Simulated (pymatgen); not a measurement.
# Site occupancy in a powder pattern: Sc for In in Sr₂NbInO₆

Sr₂NbInO₆ (space group P2₁/c, No. 14); a = 5.735 Å, b = 5.742 Å, c = 9.933 Å and β = 125.3°. Kinematic patterns for neutrons of 1.909 Å, with 50 % of the In atoms replaced at random by Sc. Each pattern is scaled to its strongest line.

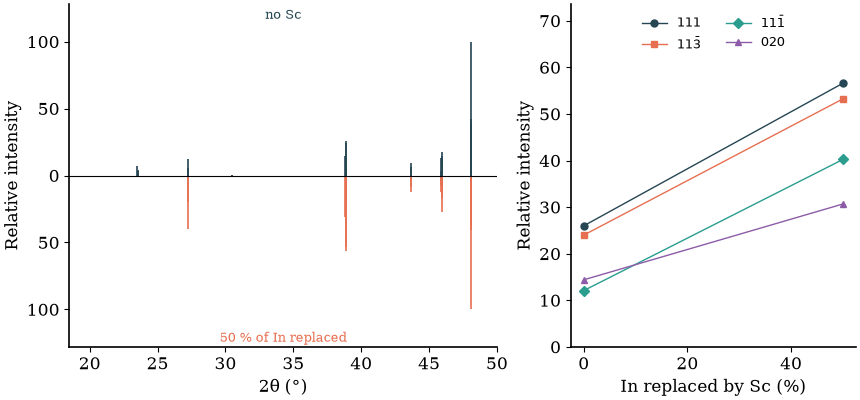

(111) at 38.87° changes most, from 26 % of the strongest line to 57 %. For neutrons In has a scattering length of 4.1 fm and Sc one of 12.3 fm, so the site's average goes to 8.2 fm. The cell was kept fixed, so the lines stay where they are; in a real solid solution the lattice constants would change too and shift them.

Unless a measurement is named, the values are calculated.

What the underlying runs cost (pymatgen, neutron powder pattern, Sr2NbInO6): 2 runs, 1.6 s each, on 1 thread of Arm Neoverse V1, shared host.
